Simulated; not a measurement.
# Birefringence of MgCO₃

Magnesite (MgCO₃) in the trigonal space group R3̄c; a = 4.633 Å and c = 15.016 Å. The run used PBEsol, for independent particles, on a mesh of 8 × 8 × 8 k-points with the bands interpolated in between.

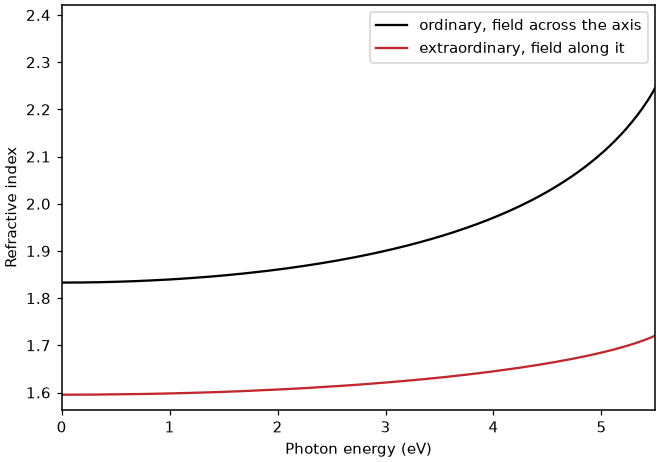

| photon energy (eV) | ordinary | extraordinary | difference |
| --- | --- | --- | --- |
| 0 | 1.833 | 1.595 | −0.238 |
| 1 | 1.840 | 1.598 | −0.242 |
| 2 | 1.861 | 1.606 | −0.255 |
| 3 | 1.900 | 1.621 | −0.279 |
| 4 | 1.971 | 1.645 | −0.326 |

In this calculation the crystal is optically negative below the gap: light polarised along the optic axis sees the lower index, and the difference far below the gap is −0.238. At 5.5 eV, just below the smallest vertical gap of 5.67 eV, it is −0.526. Local fields are left out. They act differently on the two directions and can change the difference.

Excitons, which would raise the index near the gap, are left out. The smallest gap of all, 5.02 eV, is indirect; the weak absorption that sets in there needs phonons and is missing here. Since PBEsol tends to underestimate gaps, a measured index is probably lower.

Cost of the run (SCF, optical response and bands, PBEsol, MgCO3, 10 atoms, k-mesh 6×6×6, cutoff 420 eV, dense mesh 8×8×8): 22 s of wall time on 8 threads of Arm Neoverse V2, shared host.
